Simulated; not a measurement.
**LiNbO$_{3}$: density, localisation and related maps**

Input file:

```
crystal:
  lattice:
    - [2.68185, 1.5483668194, 4.2928333333]
    - [-2.68185, 1.5483668194, 4.2928333333]
    - [0.0, -3.0967336388, 4.2928333333]
  atoms:
    - { symbol: Li, position: [0.25, 0.25, 0.25] }
    - { symbol: Li, position: [0.75, 0.75, 0.75] }
    - { symbol: Nb, position: [0.0, 0.0, 0.0] }
    - { symbol: Nb, position: [0.5, 0.5, 0.5] }
    - { symbol: O, position: [0.1254179676, 0.3745820324, 0.75] }
    - { symbol: O, position: [0.75, 0.1254179676, 0.3745820324] }
    - { symbol: O, position: [0.3745820324, 0.75, 0.1254179676] }
    - { symbol: O, position: [0.8745820324, 0.6254179676, 0.25] }
    - { symbol: O, position: [0.25, 0.8745820324, 0.6254179676] }
    - { symbol: O, position: [0.6254179676, 0.25, 0.8745820324] }
basis:
  ecutwfc: 520.0
kpoints:
  mp_grid: { grid: [6, 6, 6] }
hamiltonian:
  xc: lda
  pseudopotentials: { kind: paw, paw: { folder: soft_1 } }
scf:
  occupations: { method: gaussian, width: 0.05 }
output:
  forces: true
  stress: true
  eigenvalues: true
  write_density: true
  write_potential: true
  elf: true
  volumetric_format: npy
```

Launched as:

```sh
dft run input.yaml --threads 2 --pin off --max-ram 4096MiB --backend cpu --events-out ev --progress --plain --runs-dir out
```

Below, planes, directions and counts refer to the conventional cell (a = 5.36 Å, b = 5.36 Å, c = 12.88 Å, α = 90.00°, β = 90.00°, γ = 120.00°).

Space group R-3c; a point of a scan over the structure, not its minimum; not relaxed (largest force 0.5 eV/Å); computed pressure about −10 GPa in this cell; PAW files of the earlier set (soft_1).

All numbers below come from an electronic-structure code, DFT LDA, scalar-relativistic, plane waves, PAW.

The density is the valence pseudo-density of a PAW calculation; it isn't the true density close to the nuclei.

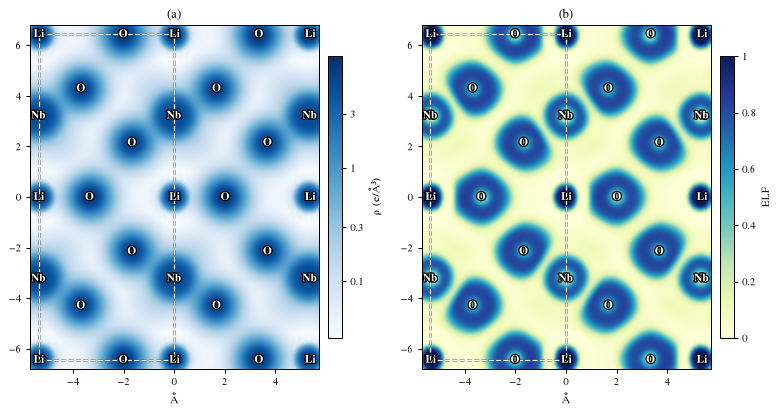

Figure 1. (a) valence electron density; (b) ELF on the (010) plane of the conventional cell.

### What do the fields say about this system?

The section cuts through Li, Nb and O sites.
Nb–O (2.00 Å): ρ at the midpoint is about 0.87 e/Å³; the ELF peaks at about 0.80 in the valence shell of O, 0.6 Å from its nucleus, and drops to about 0.25 between the two atoms (no localised pair shows between them).
Li–O (2.01 Å): the density is about 0.32 e/Å³ at the midpoint; the ELF peaks at about 0.85 in the valence shell of O, 0.7 Å from its nucleus, and falls to about 0.05 next to Li (a closed-shell, largely ionic contact).
Between the atoms the lowest density in this plane is 0.03 e/Å³.
The features right at Li and Nb lie inside the PAW spheres, where the map follows smoothed inner orbitals and isn't to be read closely.

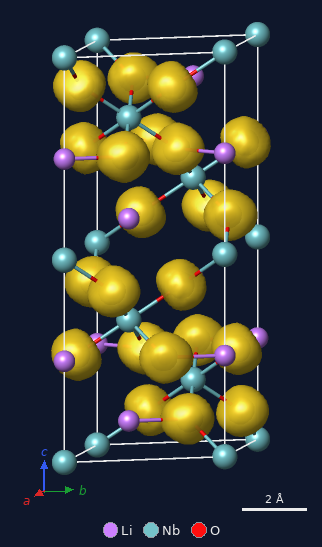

Figure 2. Isosurface of the electron localisation function at 0.75 (yellow), seen slightly off an axis. Core shells and regions of very low density are left out. Sticks mark near contacts.

### Where are the electrons localised?

The surface consists of 18 regions wrapped around O (the valence shell of each), counted in one cell of 30 atoms. Regions shared between cells count once.

### Metal or insulator at this level of theory?

It is gapped, with a Kohn–Sham gap of 2.2 eV on the k-point mesh, an upper bound to the gap of this method.

The LDA single point behind this (10 atoms in its input) took 16 s on 2 threads of Arm Neoverse N1, with a peak memory of 0.47 GiB. The host was shared with other jobs. The program was a development build.
